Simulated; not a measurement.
# PbS: a test of stability by relaxation, part 2 of 3

This session takes PbS and sets out to relax the cell and disturb the structure and relax it again.

DFT LDA, scalar-relativistic, plane waves, PAW.

### Step 3. Full relaxation

File input.yaml:

```yaml
crystal:
  lattice:
    - [8.43319393, 0.0, 0.0]
    - [0.0, 4.23050716, 0.0]
    - [0.0, 0.0, 5.9824948]
  atoms:
    - { symbol: Pb, position: [0.12376494, 0.75, 0.75008876] }
    - { symbol: Pb, position: [0.62376494, 0.75, 0.74991124] }
    - { symbol: Pb, position: [0.87623506, 0.25, 0.24991124] }
    - { symbol: Pb, position: [0.37623506, 0.25, 0.25008876] }
    - { symbol: S, position: [0.87475634, 0.25, 0.75094903] }
    - { symbol: S, position: [0.37475634, 0.25, 0.74905097] }
    - { symbol: S, position: [0.12524366, 0.75, 0.24905097] }
    - { symbol: S, position: [0.62524366, 0.75, 0.25094903] }
basis:
  ecutwfc: 420
kpoints:
  mp_grid: { grid: [4, 8, 6] }
hamiltonian:
  xc: lda
scf:
  occupations: { method: gaussian, width: 0.01 }
output:
  forces: true
  stress: true
  eigenvalues: true
  write_density: true
  write_potential: true
  elf: true
  volumetric_format: npy
relax:
  adjacent_minimum: "off"
  f_tol: 0.005
  max_steps: 80
  cell: { stress_tol: 0.05 }
```

Launch:

```sh
$ dft run input.yaml --threads 2 --pin off --max-ram 5120MiB --backend cpu --events-out ev --progress --plain --runs-dir out
```

What it wrote:

```text
Warning: RAYON_NUM_THREADS=2 ignored (pool sized by the plan → 2); use --threads N
Engine: dft, aarch64-unknown-linux-gnu
Pseudopotentials: kind: paw
Pseudopotential: Pb, paw, valence charge 14, recommended cutoff 420 eV (normal), Pb.paw
Pseudopotential: S, paw, valence charge 6, recommended cutoff 420 eV (normal), S.paw
Functional definition: SPW92
  exchange = slater_x
  correlation = pw_c
Crystal: 8 atoms, lattice volume = 213.436 Å³
Basis set: ecut = 420 eV, 4169 PW (Γ)
Bands: 48, of which v1, the nominal top of the filled ones, is band 40 counted from 1 (39 counted from 0)
Symmetry: 8 space group operations
Space group: Pnma (ITA 62), of the structure as read, at distance tolerance 6.0e-5 Å
k-points: 60 of 192
Non-local potential: Pb, projectors of the file, l = 0: 2, l = 1: 2, l = 2: 2, l = 3: 2
Non-local potential: S, projectors of the file, l = 0: 2, l = 1: 2, l = 2: 2
PAW form: soft (Blöchl's): semilocal exchange-correlation on the pseudo side does not see the compensation charge
PAW frozen core: Pb, regenerated for the run's functional, and the local potential with it (the file was generated under x = pbe(κ = 0.804, μ = 0.2195149727645171), c = pbe(β = 0.06672455060314922))
PAW frozen core: S, regenerated for the run's functional, and the local potential with it (the file was generated under x = pbe(κ = 0.804, μ = 0.2195149727645171), c = pbe(β = 0.06672455060314922))
PAW one-centre angular grid: Pb, 590 points (default); XC on 64 Gauss nodes
PAW one-centre angular grid: S, 110 points (default); XC on 64 Gauss nodes
Initial density: superposition of atomic densities (neutral atoms: chi_scale 0, normalization atom), corrected by the library's trained network
Initial wavefunctions: pseudopotential atomic-orbital guess
Functional: x = slater, c = lda
SCF iter   1: F=—  HF=-49891.676476 eV  |F-HF|=—  |Δ(HF+E_count)|=         —  Δρ=5.67e-3  dr2=9.54e-2  ethr=1.77e-3  ⟨swp⟩=7.7  Hψ=12950  notcnv=0
preconditioner: auto → Resta (q_TF=auto, 2.317 Å⁻¹)  ε∞=3.7  [insulator: Δε(μ)=0.226 eV  Ē_g=13.787 eV  σ=0.010 eV  W_gap=1.00  n_scr=44 (ndim 8)  ℏωp=22.7 eV  f_vac=0.001  D(μ)=0.00/eV (n_scr^D=0)  ε∞_Penn≈3.7]
SCF iter   2: F=—  HF=-49891.651045 eV  |F-HF|=—  |Δ(HF+E_count)|=   2.54e-2  Δρ=2.39e-3  dr2=9.76e-3  ethr=1.19e-4  ⟨swp⟩=2.2  Hψ=4186  notcnv=0  defer=202
SCF iter   3: F=—  HF=-49891.647540 eV  |F-HF|=—  |Δ(HF+E_count)|=   3.51e-3  Δρ=6.53e-4  dr2=8.92e-4  ethr=1.22e-5  ⟨swp⟩=3.0  Hψ=5310  notcnv=0  defer=202
SCF iter   4: F=—  HF=-49891.647258 eV  |F-HF|=—  |Δ(HF+E_count)|=   2.81e-4  Δρ=1.28e-4  dr2=2.90e-5  ethr=1.11e-6  ⟨swp⟩=2.0  Hψ=3312  notcnv=0  defer=202
SCF iter   5: F=—  HF=-49891.647185 eV  |F-HF|=—  |Δ(HF+E_count)|=   7.30e-5  Δρ=2.18e-5  dr2=8.38e-7  ethr=3.62e-8  ⟨swp⟩=2.0  Hψ=3313  notcnv=0  defer=202
SCF iter   6: F=-49891.647186 eV  HF=-49891.647186 eV  |F-HF|=6.10e-9  |Δ(HF+E_count)|=   3.60e-7  Δρ=2.77e-6  dr2=2.14e-8  ethr=1.25e-10  ⟨swp⟩=13.7  Hψ=21827  notcnv=0
SCF 1 converged in 6 iterations: F = -49891.647186 eV  dr2 = 2.14e-8
relax step   1: F+E_penalty+E_count = -49891.64718562 eV  Δ(F+E_penalty+E_count) = +0.000e0 eV  max|allowed force component| = 8.829e-3 eV/Å  Δτ_max = 0.0000 Å  P = -3.722 GPa  Ω = 213.436 Å³  (6 SCF iters, dr2 threshold 1.00e-7 eV, accepted)
Crystal: 8 atoms, lattice volume = 188.758 Å³
Basis set: ecut = 420 eV, 3713 PW (Γ)
Initial density: handed on by an earlier stage of this run
Initial wavefunctions: those handed on with the density
iter 1 solved again at ethr=2.46e-5 eV; its pass at ethr=3.10e-3 eV (dr2=1.97e-2 eV) is discarded
SCF iter   1: F=—  HF=-49891.691958 eV  |F-HF|=—  |Δ(HF+E_count)|=         —  Δρ=2.95e-3  dr2=1.92e-2  ethr=2.46e-5  ⟨swp⟩=3.1  Hψ=18467  notcnv=0
preconditioner: auto → Resta (q_TF=auto, 2.365 Å⁻¹)  ε∞=3.9  [insulator: Δε(μ)=0.153 eV  Ē_g=14.178 eV  σ=0.010 eV  W_gap=1.00  n_scr=44 (ndim 8)  ℏωp=24.2 eV  f_vac=0.000  D(μ)=0.00/eV (n_scr^D=0)  ε∞_Penn≈3.9]
SCF iter   2: F=—  HF=-49891.688996 eV  |F-HF|=—  |Δ(HF+E_count)|=   2.96e-3  Δρ=1.71e-3  dr2=7.18e-3  ethr=2.40e-5  ⟨swp⟩=1.2  Hψ=2902  notcnv=0
SCF iter   3: F=—  HF=-49891.687567 eV  |F-HF|=—  |Δ(HF+E_count)|=   1.43e-3  Δρ=3.41e-4  dr2=3.65e-4  ethr=8.98e-6  ⟨swp⟩=2.4  Hψ=4374  notcnv=0
SCF iter   4: F=—  HF=-49891.687444 eV  |F-HF|=—  |Δ(HF+E_count)|=   1.23e-4  Δρ=8.36e-5  dr2=1.16e-5  ethr=4.57e-7  ⟨swp⟩=2.0  Hψ=3862  notcnv=0
SCF iter   5: F=-49891.687455 eV  HF=-49891.687455 eV  |F-HF|=9.58e-8  |Δ(HF+E_count)|=   1.07e-5  Δρ=1.17e-5  dr2=2.09e-7  ethr=1.00e-9  ⟨swp⟩=9.9  Hψ=23634  notcnv=0
SCF 2 converged in 5 iterations: F = -49891.687455 eV  dr2 = 2.09e-7
relax step   2: F+E_penalty+E_count = -49891.68745466 eV  Δ(F+E_penalty+E_count) = -4.027e-2 eV  max|allowed force component| = 1.147e-2 eV/Å  Δτ_max = 0.0110 Å  P = +4.033 GPa  Ω = 188.758 Å³  energy of the carried Pulay correction = +2.566e-3 eV  (5 SCF iters, dr2 threshold 8.00e-7 eV, accepted)
Crystal: 8 atoms, lattice volume = 200.832 Å³
Basis set: ecut = 420 eV, 3889 PW (Γ)
iter 1 solved again at ethr=7.65e-6 eV; its pass at ethr=3.10e-3 eV (dr2=6.12e-3 eV) is discarded
SCF iter   1: F=—  HF=-49891.816395 eV  |F-HF|=—  |Δ(HF+E_count)|=         —  Δρ=1.47e-3  dr2=5.00e-3  ethr=7.65e-6  ⟨swp⟩=3.2  Hψ=19154  notcnv=0
preconditioner: auto → Resta (q_TF=auto, 2.340 Å⁻¹)  ε∞=3.8  [insulator: Δε(μ)=0.075 eV  Ē_g=13.973 eV  σ=0.010 eV  W_gap=1.00  n_scr=44 (ndim 8)  ℏωp=23.4 eV  f_vac=0.000  D(μ)=0.00/eV (n_scr^D=0)  ε∞_Penn≈3.8]
SCF iter   2: F=—  HF=-49891.815891 eV  |F-HF|=—  |Δ(HF+E_count)|=   5.04e-4  Δρ=8.65e-4  dr2=1.94e-3  ethr=6.25e-6  ⟨swp⟩=1.1  Hψ=2889  notcnv=0
SCF iter   3: F=—  HF=-49891.815644 eV  |F-HF|=—  |Δ(HF+E_count)|=   2.46e-4  Δρ=2.11e-4  dr2=1.53e-4  ethr=2.43e-6  ⟨swp⟩=2.0  Hψ=3407  notcnv=0
SCF iter   4: F=—  HF=-49891.815551 eV  |F-HF|=—  |Δ(HF+E_count)|=   9.31e-5  Δρ=5.02e-5  dr2=4.32e-6  ethr=1.91e-7  ⟨swp⟩=2.0  Hψ=3947  notcnv=0
SCF iter   5: F=-49891.815556 eV  HF=-49891.815556 eV  |F-HF|=4.34e-8  |Δ(HF+E_count)|=   4.36e-6  Δρ=9.45e-6  dr2=2.18e-7  ethr=1.00e-9  ⟨swp⟩=12.7  Hψ=24206  notcnv=0
SCF 3 converged in 5 iterations: F = -49891.815556 eV  dr2 = 2.18e-7
  Residual-converged pass: ⟨swp⟩=1.0  Hψ=3122  notcnv=0  max |occ|·‖R‖ = 7.1e-9 eV (tolerance 1.0e-8 eV)  dr2=2.18e-7  dr2_onsite=1.81e-8  max |Δocc| = 2.2e-20
relax step   3: F+E_penalty+E_count = -49891.81555561 eV  Δ(F+E_penalty+E_count) = -1.281e-1 eV  max|allowed force component| = 6.978e-3 eV/Å  Δτ_max = 0.0015 Å  P = -0.324 GPa  Ω = 200.832 Å³  energy of the carried Pulay correction = +1.272e-3 eV  (5 SCF iters, dr2 threshold 8.00e-7 eV, accepted)
Crystal: 8 atoms, lattice volume = 199.823 Å³
Basis set: ecut = 420 eV, 3873 PW (Γ)
iter 1 solved again at ethr=3.71e-7 eV; its pass at ethr=3.10e-3 eV (dr2=2.96e-4 eV) is discarded
SCF iter   1: F=—  HF=-49891.816846 eV  |F-HF|=—  |Δ(HF+E_count)|=         —  Δρ=2.30e-4  dr2=1.29e-4  ethr=3.71e-7  ⟨swp⟩=3.4  Hψ=15000  notcnv=0
preconditioner: auto → Resta (q_TF=auto, 2.342 Å⁻¹)  ε∞=3.8  [insulator: Δε(μ)=0.066 eV  Ē_g=13.995 eV  σ=0.010 eV  W_gap=1.00  n_scr=44 (ndim 8)  ℏωp=23.5 eV  f_vac=0.000  D(μ)=0.00/eV (n_scr^D=0)  ε∞_Penn≈3.8]
SCF iter   2: F=—  HF=-49891.816819 eV  |F-HF|=—  |Δ(HF+E_count)|=   2.72e-5  Δρ=1.28e-4  dr2=3.88e-5  ethr=1.61e-7  ⟨swp⟩=1.4  Hψ=3195  notcnv=0
SCF iter   3: F=—  HF=-49891.816810 eV  |F-HF|=—  |Δ(HF+E_count)|=   9.36e-6  Δρ=2.24e-5  dr2=1.51e-6  ethr=4.85e-8  ⟨swp⟩=2.2  Hψ=3761  notcnv=0
SCF iter   4: F=-49891.816810 eV  HF=-49891.816810 eV  |F-HF|=6.01e-9  |Δ(HF+E_count)|=   2.62e-7  Δρ=5.71e-6  dr2=6.97e-8  ethr=3.84e-10  ⟨swp⟩=11.8  Hψ=22187  notcnv=0
SCF 4 converged in 4 iterations: F = -49891.816810 eV  dr2 = 6.97e-8
relax step   4: F+E_penalty+E_count = -49891.81680962 eV  Δ(F+E_penalty+E_count) = -1.254e-3 eV  max|allowed force component| = 9.090e-4 eV/Å  Δτ_max = 0.0053 Å  P = +0.001 GPa  Ω = 199.823 Å³  energy of the carried Pulay correction = +1.377e-3 eV  (4 SCF iters, dr2 threshold 3.08e-7 eV, accepted)
Initial wavefunctions: pseudopotential atomic-orbital guess (no wavefunctions were taken with the density)
iter 1 solved again at ethr=3.61e-8 eV; its pass at ethr=3.10e-3 eV (dr2=2.89e-5 eV) is discarded
SCF iter   1: F=—  HF=-49891.815573 eV  |F-HF|=—  |Δ(HF+E_count)|=         —  Δρ=7.49e-5  dr2=2.03e-6  ethr=3.61e-8  ⟨swp⟩=3.7  Hψ=21976  notcnv=0
preconditioner: auto → Resta (q_TF=auto, 2.342 Å⁻¹)  ε∞=3.8  [insulator: Δε(μ)=0.065 eV  Ē_g=13.995 eV  σ=0.010 eV  W_gap=1.00  n_scr=44 (ndim 8)  ℏωp=23.5 eV  f_vac=0.000  D(μ)=0.00/eV (n_scr^D=0)  ε∞_Penn≈3.8]
SCF iter   2: F=—  HF=-49891.815573 eV  |F-HF|=—  |Δ(HF+E_count)|=   5.15e-7  Δρ=3.72e-5  dr2=4.35e-7  ethr=2.54e-9  ⟨swp⟩=2.6  Hψ=5327  notcnv=0
SCF iter   3: F=—  HF=-49891.815573 eV  |F-HF|=—  |Δ(HF+E_count)|=   5.11e-8  Δρ=5.58e-6  dr2=1.36e-8  ethr=5.43e-10  ⟨swp⟩=2.0  Hψ=4883  notcnv=0
SCF iter   4: F=—  HF=-49891.815573 eV  |F-HF|=—  |Δ(HF+E_count)|=   1.94e-9  Δρ=4.78e-7  dr2=7.25e-10  ethr=1.70e-11  ⟨swp⟩=2.5  Hψ=3889  notcnv=0
SCF iter   5: F=-49891.815573 eV  HF=-49891.815573 eV  |F-HF|=2.18e-11  |Δ(HF+E_count)|=  5.82e-11  Δρ=1.88e-7  dr2=7.86e-11  ethr=1.00e-12  ⟨swp⟩=7.0  Hψ=14313  notcnv=0
SCF 5 converged in 5 iterations: F = -49891.815573 eV  dr2 = 7.86e-11
relax step   5: F+E_penalty+E_count = -49891.81557274 eV  Δ(F+E_penalty+E_count) = +1.237e-3 eV  max|allowed force component| = 9.103e-4 eV/Å  Δτ_max = 0.0000 Å  P = -0.003 GPa  Ω = 199.823 Å³  stress off target by 4.15e-3 GPa  SCF on the basis re-selected at this cell (its energy is not comparable with the rows above)  (5 SCF iters)
basis re-selected at this cell: Δ(F+E_penalty+E_count) = +1.237e-3 eV, ΔP = -0.003 GPa vs the last step (what re-selecting the basis moved, of the pressure what is left beyond the Pulay correction that the steps carried, after the strain that the cell walked since its last selection, with what the two solves' SCF thresholds leave and, on support functions, any second-order correction that the steps lacked; it is no measure of the basis error at this ecutwfc). This SCF's stress stands 4.15e-3 GPa from its target on what of the cell is left free (relax.cell.stress_tol is 5.00e-2 GPa) and its largest allowed force component is 9.10e-4 eV/Å (relax.f_tol is 5.00e-3 eV/Å): within both
SCF converged after 5 iterations
Free energy (F): -49891.815573 eV
Harris-Foulkes:  -49891.815573 eV  (|F-HF|=2.18e-11)
Internal energy: -49891.815573 eV  (E = F + TS)
E sigma→0 (E₀):  -49891.815573 eV
Fermi energy:    8.900842 eV
--- Per-component energies (eV) ---
  E_band       = -198.907365
  E_kinetic    = 1581.564271
  E_local      = -4776.898855  (includes V_loc(G=0)·N_el)
  E_nonlocal   = 1534.871766
  E_hartree    = 1851.819763
  E_xc         = -1265.571696
  E_vxc        = -889.505883  (∫ρ·V_xc dr)
  E_paw        = -42676.265017  (= ΣΔE_a)
  E_vpaw       = -1352.578062  (= ΣTr[D̂ρ^β])
  E_aug_tail   = 0.000187  (compensation charges beyond the density's cutoff)
  E_ewald      = -6141.637927
  E_core_change = 0.301936  (= ΣΔE_core)
  E_smearing   = -0.000000  (= −TS)
  E_closure    = 0.000000  (closes the sum)
  Σ components = -49891.815573   (vs F -49891.815573, Δ=0.00e0)
--- Forces (eV/Å), atoms counted from 1 ---
  atom   1  Pb     0.00037119     0.00000000     0.00046627
  atom   2  Pb     0.00037119     0.00000000    -0.00046627
  atom   3  Pb    -0.00037119     0.00000000    -0.00046627
  atom   4  Pb    -0.00037119     0.00000000     0.00046627
  atom   5  S     -0.00091028     0.00000000     0.00025646
  atom   6  S     -0.00091028     0.00000000    -0.00025646
  atom   7  S      0.00091028     0.00000000    -0.00025646
  atom   8  S      0.00091028     0.00000000     0.00025646
  max |Σ_I F_I| component: 2.17e-19 eV/Å
--- Stress (GPa, compression-positive) ---
       -0.004148      -0.000000      -0.000000
       -0.000000      -0.003252      -0.000000
       -0.000000      -0.000000      -0.000240
  P = ⅓ Tr σ = -0.0025 GPa (-0.025 kbar)
--- Band table (eV; the first three rows and the last of 60) ---
  k-point 0: bands = ["-8.1711", "-8.0342", "-8.0340", "-8.0120", "-7.9942", "-7.9942", "-7.9801", "-7.9801", "-7.9799", "-7.9732", "-7.9729", "-7.9637", "-7.9637", "-7.9442", "-7.9442", "-7.9416", "-7.9410", "-7.9410", "-7.9057", "-7.9056", "-5.1490", "-3.8257", "-3.8229", "-3.2271", "0.3471", "0.3509", "1.4386", "2.7868", "3.2079", "4.8015", "4.8042", "5.0937", "5.0940", "6.4637", "6.4639", "6.4659", "6.7669", "6.7694", "7.9489", "7.9490", "10.1108", "10.1110", "11.0929", "11.0970", "12.3804", "12.9542", "12.9623", "14.0267"]
  k-point 1: bands = ["-8.1527", "-8.0285", "-8.0284", "-8.0099", "-7.9997", "-7.9996", "-7.9821", "-7.9797", "-7.9754", "-7.9754", "-7.9708", "-7.9689", "-7.9689", "-7.9437", "-7.9376", "-7.9376", "-7.9356", "-7.9356", "-7.9109", "-7.9109", "-5.0613", "-3.8068", "-3.8044", "-3.4129", "0.1347", "0.1380", "1.2758", "2.4860", "3.8738", "5.1779", "5.1781", "5.2657", "5.2688", "6.3650", "6.3652", "6.8005", "6.8027", "6.9311", "8.0630", "8.0633", "9.8592", "9.8598", "10.9537", "10.9572", "12.4801", "12.6166", "12.6228", "12.7053"]
  k-point 2: bands = ["-8.1054", "-8.0176", "-8.0175", "-8.0085", "-8.0085", "-8.0040", "-8.0036", "-7.9879", "-7.9756", "-7.9756", "-7.9651", "-7.9623", "-7.9623", "-7.9494", "-7.9276", "-7.9276", "-7.9269", "-7.9269", "-7.9251", "-7.9251", "-4.7983", "-3.8645", "-3.7662", "-3.7647", "-0.2293", "-0.2274", "1.2152", "1.9202", "5.3125", "5.4133", "5.4135", "6.0993", "6.0995", "6.2803", "6.2836", "6.8716", "6.8729", "7.6622", "8.4138", "8.4143", "9.3356", "9.3372", "10.6921", "10.6942", "11.0055", "11.4568", "11.4594", "12.5703"]
  k-point 59: bands = ["-8.0616", "-8.0616", "-8.0616", "-8.0616", "-7.9922", "-7.9922", "-7.9922", "-7.9922", "-7.9638", "-7.9638", "-7.9638", "-7.9638", "-7.9459", "-7.9459", "-7.9459", "-7.9459", "-7.9201", "-7.9201", "-7.9201", "-7.9201", "-3.4739", "-3.4739", "-3.4739", "-3.4739", "0.0029", "0.0029", "0.0029", "0.0029", "5.0973", "5.0973", "5.0973", "5.0973", "5.5561", "5.5561", "5.5561", "5.5561", "7.7679", "7.7679", "7.7679", "7.7679", "10.1787", "10.1787", "10.1787", "10.1787", "12.1351", "12.1351", "12.1351", "12.1351"]
--- Relaxed structure (4 steps of the walk, 4 accepted, 1 SCFs on fresh bases) ---
  F+E_penalty+E_count = -49891.81557274 eV   max|allowed force component| = 9.103e-4 eV/Å   (the final SCF, on the basis selected at the relaxed cell)
  cell:  # Å, volume = 199.8226 Å³
    - [8.267333262317148, 0.0, 0.0]
    - [0.0, 4.133577308776737, 0.0]
    - [0.0, 0.0, 5.8472686502436755]
  atoms:
    - { symbol: Pb, position: [0.12501074675078355, 0.7499999999999999, 0.7499682254024187] }
    - { symbol: Pb, position: [0.6250107467507835, 0.7499999999999999, 0.7500317745975813] }
    - { symbol: Pb, position: [0.8749892532492165, 0.24999999999999997, 0.2500317745975813] }
    - { symbol: Pb, position: [0.37498925324921645, 0.24999999999999997, 0.24996822540241873] }
    - { symbol: S, position: [0.8750944006997285, 0.24999999999999997, 0.7499904875302209] }
    - { symbol: S, position: [0.37509440069972855, 0.24999999999999997, 0.7500095124697791] }
    - { symbol: S, position: [0.1249055993002715, 0.7499999999999999, 0.25000951246977915] }
    - { symbol: S, position: [0.6249055993002715, 0.7499999999999999, 0.24999048753022088] }
```

Run time: 2 min. Hardware: 2 threads of Arm Neoverse V1, shared host; peak memory 0.74 GiB.

The steps of the relaxation:

```csv
step,E - E(step 1) (eV/cell),largest force component (eV/Å),pressure (GPa),volume (Å³)
1,0.0000,0.0088,-3.72,213.44
2,-0.0403,0.0115,4.03,188.76
3,-0.1684,0.0070,-0.32,200.83
4,-0.1696,0.0009,0.00,199.82
5,-0.1684,0.0009,0.00,199.82
```

Step 1 is the start. Step 5 repeats the geometry before it on a plane-wave basis chosen anew for that cell, so its energy need not be comparable with the rows above.

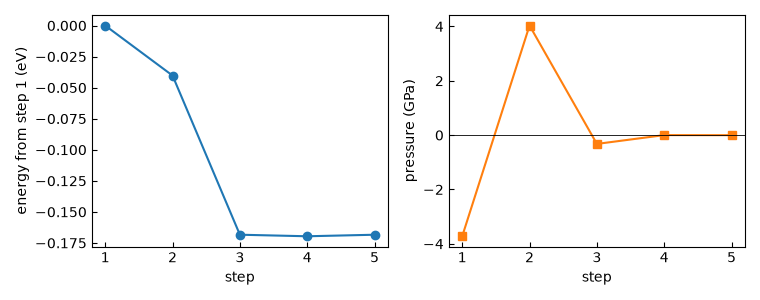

Energy and pressure along the relaxation.

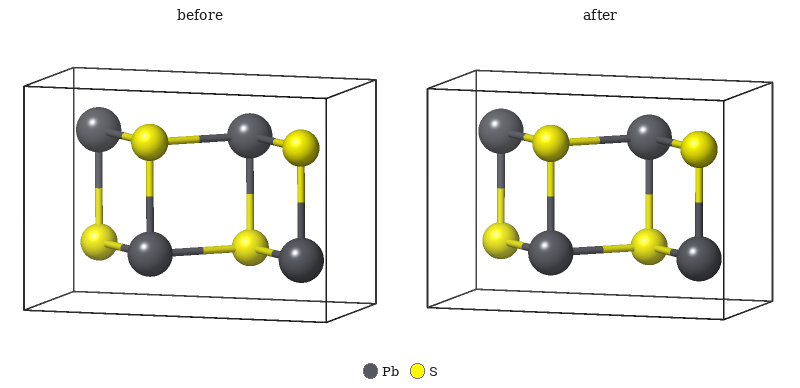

The structure before (left) and after (right) the relaxation, drawn at the same scale.

|  | before | after | change |
| --- | --- | --- | --- |
| a (Å) | 8.433 | 8.267 | -2.0 % |
| b (Å) | 4.231 | 4.134 | -2.3 % |
| c (Å) | 5.982 | 5.847 | -2.3 % |
| volume (Å³/atom) | 26.68 | 24.98 | -6.4 % |
| shortest distance (Å) | 2.981 | 2.922 | -2.0 % |
| space group (0.01 Å) | Pnma | Fm-3m | changed |

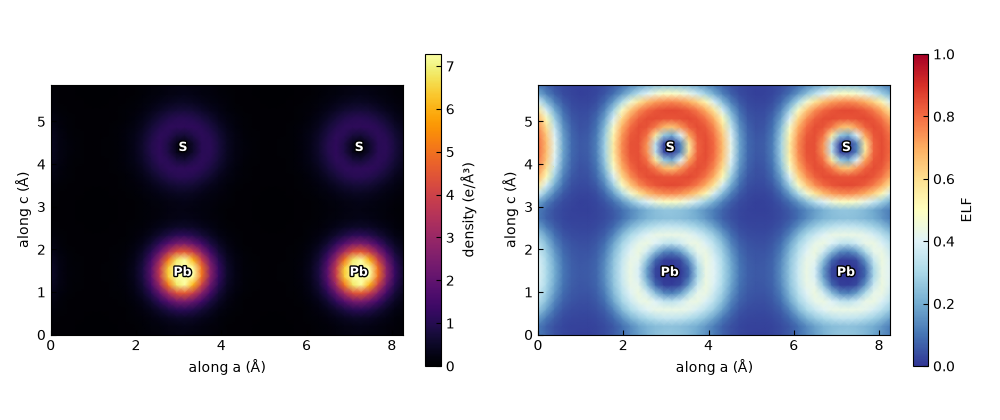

Density (left) and ELF (right) in a lattice plane of the grid's cell (edges 8.27 and 5.85 Å, at 0.250 of the third edge), which holds Pb and S. Only atoms in the plane are labelled; the density scale stops at 7.28 e/Å³. Both are smooth fields of the valence electrons: close to the nuclei they are not physical.

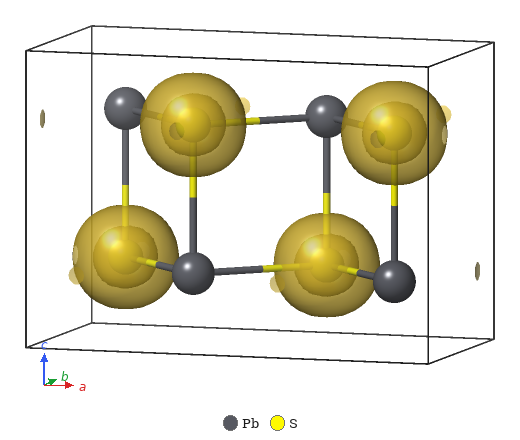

Surface of ELF = 0.80, drawn in one cell.

Maxima of ELF outside the ion cores: 0.86 in the shell around S, 0.8 Å from S.

(Continued in part 3 of 3.)
